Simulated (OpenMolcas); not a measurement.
## Multiconfigurational calculation for Tc⁵⁺

- system: Tc⁵⁺.
- method: state-averaged CASSCF, active space 2 electrons in the shell 4d, basis ANO-RCC-MB, X2C scalar Hamiltonian, spin-orbit coupling by RASSI with atomic mean-field integrals (OpenMolcas)

## Key numbers

| quantity | value |
| --- | --- |
| outcome | converged |
| lowest level | 4d² ³F₂ |
| first excited level | 4d² ³F₃, 1,279 cm⁻¹ |
| energy of the lowest spin-free term | −4277.29506 hartree |
| energy of the lowest spin-orbit level | −4277.30264 hartree |
| largest spread among components of a term | 0.0 cm⁻¹ |
| hardware | 1 CPU thread, shared host |
| wall time | 4.6 s |

## Notes

Without dynamic correlation the splittings between terms come out too large, often by 20 to 50 %. Limits: small basis contracted for the neutral atom, rough for a high charge; only configurations of the active space are included.

## The input
```
&GATEWAY
Coord
1

Tc 0.0 0.0 0.0
Basis=ANO-RCC-MB
Group=XYZ
NoMove
AngMom=0.0 0.0 0.0
AMFI
RX2C
&SEWARD
&RASSCF
FileOrb=start.orb
Symmetry=1
Spin=3
nActEl=2 0 0
Inactive=9 9
Ras2=5 0
CIRoot=10 10 1
SDav=10
CIMx=300
Iter=120 100
PrWF=0.3
OrbListing=Nothing
MaxOrb=0
Atom
>>> COPY $Project.JobIph JOB001
&RASSCF
FileOrb=start.orb
Symmetry=1
Spin=1
nActEl=2 0 0
Inactive=9 9
Ras2=5 0
CIRoot=15 15 1
SDav=15
CIMx=300
Iter=120 100
PrWF=0.3
OrbListing=Nothing
MaxOrb=0
Atom
>>> COPY $Project.JobIph JOB002
&RASSI
NrOfJobIphs=2 10 15
1 2 3 4 5 6 7 8 9 10
1 2 3 4 5 6 7 8 9 10 11 12 13 14 15
IphNames
JOB001
JOB002
EJob
SpinOrbit
DIPRint=1.0
SOCoupling=1000.0
Subsets=2
MEES
Property=10
'ANGMOM' 1 'ANGMOM' 2 'ANGMOM' 3 'MLTPL  1' 1 'MLTPL  1' 2 'MLTPL  1' 3
'AMFI' 1 'AMFI' 2 'AMFI' 3 'MLTPL  2' 6
SOProperty=3
'ANGMOM' 1 'ANGMOM' 2 'ANGMOM' 3
```

The file start.orb holds starting orbitals from an earlier step. A driver script formed the levels outside the program, from RASSI's spin-orbit matrix and the active-space energies, averaged over the components of each term or state.

Command:
```bash
OMP_NUM_THREADS=1 MOLCAS_MEM=2252 MOLCAS_PROJECT=a pymolcas a.inp > a.log  # once for each step of the input, in one work folder
```

## Output (extracts)
```
--- SEWARD ---
Basis set label: TC.ANO-RCC...5S4P2D.

      Electronic valence basis set:
      ------------------
      Associated Effective Charge  43.000000 au
      Associated Actual Charge     43.000000 au
      Nuclear Model: Point charge

      Shell  nPrim  nBasis  Cartesian Spherical Contaminant
         s      21       5        X
         p      18       4        X
         d      13       2                 X
RX2C
                  Relativistic X2C integrals
                  Atomic mean-field integrals
--- RASSCF ---
Wave function specifications:
      -----------------------------

      Number of closed shell electrons          36
      Number of electrons in active shells       2
      Max number of holes in RAS1 space          0
      Max nr of electrons in RAS3 space          0
      Number of inactive orbitals               18
      Number of active orbitals                  5
      Number of secondary orbitals               4
      Spin quantum number                      1.0
      State symmetry                             1
Orbital specifications:
      -----------------------

      Symmetry species                           1   2
                                                ag  au
      Frozen orbitals                            0   0
      Inactive orbitals                          9   9
      Active orbitals                            5   0
      RAS1 orbitals                              0   0
      RAS2 orbitals                              5   0
      RAS3 orbitals                              0   0
      Secondary orbitals                         1   3
      Deleted orbitals                           0   0
      Number of basis functions                 15  12
      Number of CSFs                            10
      Number of root(s) required                10
      Iter CI   SX   CI       RASSCF       Energy    max ROT     max BLB   max BLB  Level Ln srch  Step   QN
          iter iter root      energy       change     param      element    value   shift minimum  type update
 Nr of preliminary CI iterations:   1
      Total energies have been shifted. Add                -4000.00 au
        1   1    4    0  -277.21184491    0.00E+00  -5.22E-02    9  12 2  3.46E-01*  0.00   0.00    SX    NO
        2   1    4    0  -277.27903024   -6.72E-02* -4.40E-03    9  12 2  2.85E-02*  0.00   0.00    SX    NO
        3   1    3    0  -277.27951199   -4.82E-04* -3.58E-04    7  10 2  2.31E-03*  0.00   0.00    SX    NO
        4   1    3    0  -277.27951529   -3.30E-06*  2.95E-05    7  10 2  1.91E-04*  0.00   0.00    SX    NO
        5   1    3    0  -277.27951531   -2.30E-08* -2.67E-06    9  12 2  1.58E-05   0.00   1.09    QN   YES
        6   1    1    0  -277.27951531   -1.65E-10  -7.32E-12    9  15 1  3.89E-08   0.00   1.00    QN   YES
      Convergence after  6 iterations
        7   1    1    0  -277.27951531   -2.73E-12  -7.32E-12    9  15 1  3.88E-08   0.00   1.00    QN   YES
      Natural orbitals and occupation numbers for root  1
      sym 1:   0.802021   0.197979  -0.000000   0.802021   0.197979
      Natural orbitals and occupation numbers for root  2
      sym 1:  -0.000000   0.095068   0.904932   0.095068   0.904932
      Natural orbitals and occupation numbers for root  3
      sym 1:   0.879673   0.120327   0.879673   0.120327  -0.000000
::    RASSCF root number  1 Total energy:  -4277.29506035
::    RASSCF root number  2 Total energy:  -4277.29506035
::    RASSCF root number  3 Total energy:  -4277.29506035
::    RASSCF root number  4 Total energy:  -4277.29506035
::    RASSCF root number  5 Total energy:  -4277.29506035
::    RASSCF root number  6 Total energy:  -4277.29506035
::    RASSCF root number  7 Total energy:  -4277.29506035
::    RASSCF root number  8 Total energy:  -4277.24324357
::    RASSCF root number  9 Total energy:  -4277.24324357
::    RASSCF root number 10 Total energy:  -4277.24324357
--- RASSCF ---
Wave function specifications:
      -----------------------------

      Number of closed shell electrons          36
      Number of electrons in active shells       2
      Max number of holes in RAS1 space          0
      Max nr of electrons in RAS3 space          0
      Number of inactive orbitals               18
      Number of active orbitals                  5
      Number of secondary orbitals               4
      Spin quantum number                      0.0
      State symmetry                             1
Orbital specifications:
      -----------------------

      Symmetry species                           1   2
                                                ag  au
      Frozen orbitals                            0   0
      Inactive orbitals                          9   9
      Active orbitals                            5   0
      RAS1 orbitals                              0   0
      RAS2 orbitals                              5   0
      RAS3 orbitals                              0   0
      Secondary orbitals                         1   3
      Deleted orbitals                           0   0
      Number of basis functions                 15  12
      Number of CSFs                            15
      Number of root(s) required                15
      Iter CI   SX   CI       RASSCF       Energy    max ROT     max BLB   max BLB  Level Ln srch  Step   QN
          iter iter root      energy       change     param      element    value   shift minimum  type update
 Nr of preliminary CI iterations:   1
      Total energies have been shifted. Add                -4000.00 au
        1   1    2    0  -277.22769723    0.00E+00  -1.09E-04    4  10 1 -1.90E-03*  0.00   0.00    SX    NO
        2   1    2    0  -277.22769843   -1.20E-06* -4.14E-06    4  10 2 -3.83E-05   0.00   0.00    SX    NO
        3   1    2    0  -277.22769843   -8.33E-10  -3.74E-07    9  10 2  2.42E-06   0.00   0.00    SX    NO
        4   1    2    0  -277.22769843    1.82E-12  -3.18E-08    9  10 2  2.06E-07   0.00   0.00    SX    NO
      Convergence after  4 iterations
        5   1    2    0  -277.22769843   -4.55E-12  -3.18E-08    9  10 2  1.72E-08   0.00   0.00    SX    NO
      Natural orbitals and occupation numbers for root  1
      sym 1:   0.571429   0.003773   0.571429   0.466765   0.386605
      Natural orbitals and occupation numbers for root  2
      sym 1:   0.027305   0.571429   0.309360   0.520479   0.571429
      Natural orbitals and occupation numbers for root  3
      sym 1:   0.571429   0.342049   0.571429   0.500125   0.014969
::    RASSCF root number  1 Total energy:  -4277.25064499
::    RASSCF root number  2 Total energy:  -4277.25064499
::    RASSCF root number  3 Total energy:  -4277.25064499
::    RASSCF root number  4 Total energy:  -4277.25064499
::    RASSCF root number  5 Total energy:  -4277.25064499
::    RASSCF root number  6 Total energy:  -4277.22646493
::    RASSCF root number  7 Total energy:  -4277.22646493
::    RASSCF root number  8 Total energy:  -4277.22646493
::    RASSCF root number  9 Total energy:  -4277.22646493
::    RASSCF root number 10 Total energy:  -4277.22646493
::    RASSCF root number 11 Total energy:  -4277.22646493
::    RASSCF root number 12 Total energy:  -4277.22646493
::    RASSCF root number 13 Total energy:  -4277.22646493
::    RASSCF root number 14 Total energy:  -4277.22646493
::    RASSCF root number 15 Total energy:  -4277.12406706
--- RASSI ---
SPIN-FREE ENERGIES:
  (Shifted by EMIN (a.u.) =      -4277.2950603466)

 SF State       Relative EMIN(au)   Rel lowest level(eV)    D:o, cm**(-1)      L_eff

     1             0.0000000000        0.0000000000              0.0000         3.0
     2             0.0000000000        0.0000000000              0.0000         3.0
     3             0.0000000000        0.0000000000              0.0000         3.0
     4             0.0000000000        0.0000000000              0.0000         3.0
     5             0.0000000000        0.0000000000              0.0000         3.0
     6             0.0000000000        0.0000000000              0.0000         3.0
     7             0.0000000000        0.0000000000              0.0000         3.0
    11             0.0444153531        1.2086033272           9748.0432         2.0
    12             0.0444153531        1.2086033272           9748.0432         2.0
    13             0.0444153531        1.2086033272           9748.0432         2.0
    14             0.0444153531        1.2086033272           9748.0432         2.0
    15             0.0444153531        1.2086033272           9748.0432         2.0
    10             0.0518167750        1.4100062790          11372.4676         1.0
     8             0.0518167750        1.4100062790          11372.4676         1.0
     9             0.0518167750        1.4100062790          11372.4676         1.0
    16             0.0685954129        1.8665762744          15054.9530         4.0
    17             0.0685954129        1.8665762744          15054.9530         4.0
    18             0.0685954129        1.8665762744          15054.9530         4.0
    19             0.0685954129        1.8665762744          15054.9530         4.0
    20             0.0685954129        1.8665762744          15054.9530         4.0
    21             0.0685954129        1.8665762744          15054.9530         4.0
    22             0.0685954129        1.8665762744          15054.9530         4.0
    23             0.0685954129        1.8665762744          15054.9530         4.0
    24             0.0685954129        1.8665762744          15054.9530         4.0
    25             0.1709932866        4.6529643683          37528.6886         0.0
     Dipole printing threshold changed to   1.00000000E+00
Eigenvalues of complex Hamiltonian:
   -----------------------------------
  (Shifted by EMIN (a.u.) =      -4277.2950603466)

 SO State       Relative EMIN(au)   Rel lowest level(eV)    D:o, cm**(-1)     J-value

     1            -0.0075776819        0.0000000000              0.0000         1.5
     2            -0.0075776819        0.0000000000              0.0000         1.6
     3            -0.0075776819        0.0000000000              0.0000         1.7
     4            -0.0075776819        0.0000000000              0.0000         1.5
     5            -0.0075776819        0.0000000000              0.0000         1.5
     6            -0.0017515253        0.1585377970           1278.6936         2.7
     7            -0.0017515253        0.1585377970           1278.6936         1.5
     8            -0.0017515253        0.1585377970           1278.6936         2.5
     9            -0.0017515253        0.1585377970           1278.6936         2.7
    10            -0.0017515253        0.1585377970           1278.6936         2.5
    11            -0.0017515253        0.1585377970           1278.6936         2.8
    12            -0.0017515253        0.1585377970           1278.6936         1.5
    13             0.0050612605        0.3439231443           2773.9272         3.6
    14             0.0050612605        0.3439231443           2773.9272         3.8
    15             0.0050612605        0.3439231443           2773.9272         2.9
    16             0.0050612605        0.3439231443           2773.9272         3.4
    17             0.0050612605        0.3439231443           2773.9272         3.6
    18             0.0050612605        0.3439231443           2773.9272         3.7
    19             0.0050612605        0.3439231443           2773.9272         3.0
    20             0.0050612605        0.3439231443           2773.9272         2.1
    21             0.0050612605        0.3439231443           2773.9272         2.2
    22             0.0426472828        1.3666909144          11023.1056         1.4
    23             0.0426472828        1.3666909144          11023.1056         1.2
    24             0.0426472828        1.3666909144          11023.1056         1.7
    25             0.0426472828        1.3666909144          11023.1056         1.8
    26             0.0426472828        1.3666909144          11023.1056         1.7
    27             0.0477159440        1.5046162120          12135.5482        -0.0
    28             0.0500652497        1.5685440760          12651.1612         0.6
    29             0.0500652497        1.5685440760          12651.1612         0.6
    30             0.0500652497        1.5685440760          12651.1612         1.0
    31             0.0559079512        1.7275320827          13933.4859         1.0
    32             0.0559079512        1.7275320827          13933.4859         1.0
    33             0.0559079512        1.7275320827          13933.4859         1.8
    34             0.0559079512        1.7275320827          13933.4859         1.8
    35             0.0559079512        1.7275320827          13933.4859         2.0
    36             0.0687887283        2.0780358826          16760.4897         2.9
    37             0.0687887283        2.0780358826          16760.4897         3.0
    38             0.0687887283        2.0780358826          16760.4897         3.0
    39             0.0687887283        2.0780358826          16760.4897         3.1
    40             0.0687887283        2.0780358826          16760.4897         3.3
    41             0.0687887283        2.0780358826          16760.4897         3.5
Weights of the five most important spin-orbit-free states for each spin-orbit state.

 SO State  Total energy (au)           Spin-free states, spin, and weights
 -------------------------------------------------------------------------------------------------------
    1        -0.007578       4 1.0  0.3266    2 1.0  0.2203    5 1.0  0.1986    7 1.0  0.1511    1 1.0  0.0534
    2        -0.007578       6 1.0  0.3410    7 1.0  0.2088    3 1.0  0.1350    2 1.0  0.1198    4 1.0  0.0884
    3        -0.007578       5 1.0  0.2496    4 1.0  0.2027    3 1.0  0.1722    1 1.0  0.1502    2 1.0  0.0802
    4        -0.007578       1 1.0  0.2102    6 1.0  0.2067    3 1.0  0.1820    7 1.0  0.1460    2 1.0  0.1165
    5        -0.007578       1 1.0  0.2446    3 1.0  0.2128    2 1.0  0.1696    7 1.0  0.1393    5 1.0  0.1187
    6        -0.001752       7 1.0  0.4512    1 1.0  0.1314    3 1.0  0.1196    4 1.0  0.1046    5 1.0  0.0838
    7        -0.001752       2 1.0  0.3287    5 1.0  0.2790    3 1.0  0.1704    7 1.0  0.0836    1 1.0  0.0828
    8        -0.001752       7 1.0  0.3606    3 1.0  0.2110    1 1.0  0.1180    2 1.0  0.1157    4 1.0  0.0886
    9        -0.001752       6 1.0  0.5717    1 1.0  0.1362    3 1.0  0.0869    5 1.0  0.0820    2 1.0  0.0539
   10        -0.001752       4 1.0  0.6129    6 1.0  0.1643    1 1.0  0.0722    5 1.0  0.0676    3 1.0  0.0478
   11        -0.001752       2 1.0  0.3307    5 1.0  0.2907    3 1.0  0.2488    7 1.0  0.0500    4 1.0  0.0495
   12        -0.001752       1 1.0  0.4338    6 1.0  0.1417    5 1.0  0.1239    3 1.0  0.1155    4 1.0  0.0872
```

## Spin-orbit levels, grouped by J and assigned

| Configuration | Level | E (cm⁻¹) | LS purity (%) | Landé g |
| --- | --- | --- | --- | --- |
| 4d² | ³F₂ | 0 | 99 | 0.670 |
| 4d² | ³F₃ | 1,279 | 100 | 1.084 |
| 4d² | ³F₄ | 2,774 | 100 | 1.250 |
| 4d² | ¹D₂ | 11,020 | 81 | 1.085 |
| 4d² | ³P₀ | 12,140 | 100 | – |
| 4d² | ³P₁ | 12,650 | 100 | 1.501 |
| 4d² | ³P₂ | 13,930 | 82 | 1.412 |
| 4d² | ¹G₄ | 16,760 | 100 | 1.001 |
| 4d² | ¹S₀ | 39,320 | 100 | – |

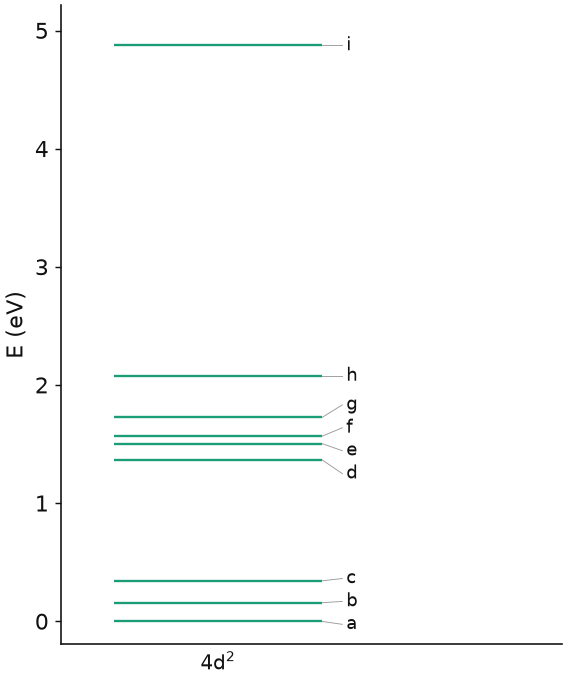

Figure 1. The lowest computed levels of Tc⁵⁺, 9 of them lettered. a: 4d² ³F₂ at 0; b: 4d² ³F₃ at 0.159 eV; c: 4d² ³F₄ at 0.344 eV; d: 4d² ¹D₂ at 1.37 eV; e: 4d² ³P₀ at 1.50 eV; f: 4d² ³P₁ at 1.57 eV; g: 4d² ³P₂ at 1.73 eV; h: 4d² ¹G₄ at 2.08 eV; i: 4d² ¹S₀ at 4.88 eV.

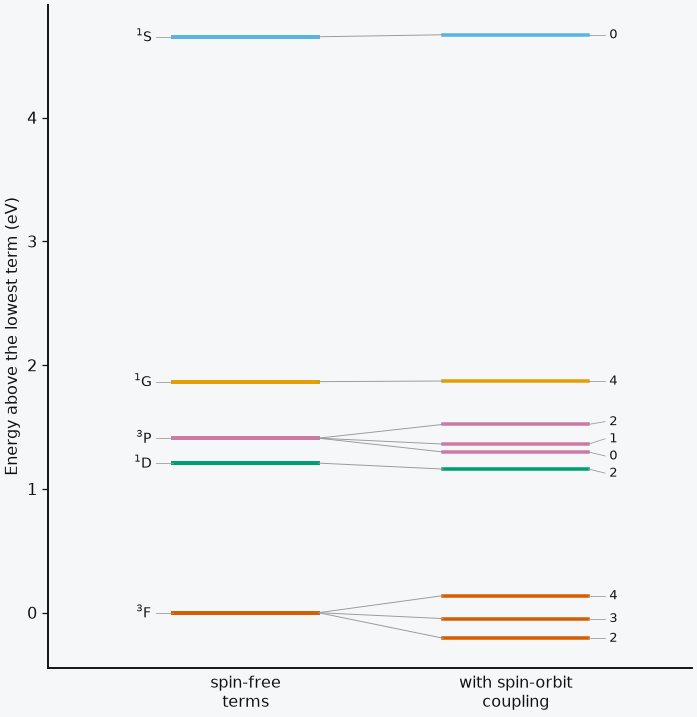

Figure 2. Terms of Tc⁵⁺ (technetium, Z = 43) without and with spin-orbit coupling; numbers at the right are J. ³F (at 0) splits over 0.344 eV into J = 2, 3, 4 from the bottom up (normal); ¹D (at 1.21 eV) gives the one level J = 2; ³P (at 1.41 eV) splits over 0.223 eV into J = 0, 1, 2 from the bottom up (normal); ¹G (at 1.87 eV) gives the one level J = 4; ¹S (at 4.65 eV) gives the one level J = 0. The ground level lies 0.206 eV below the lowest term.
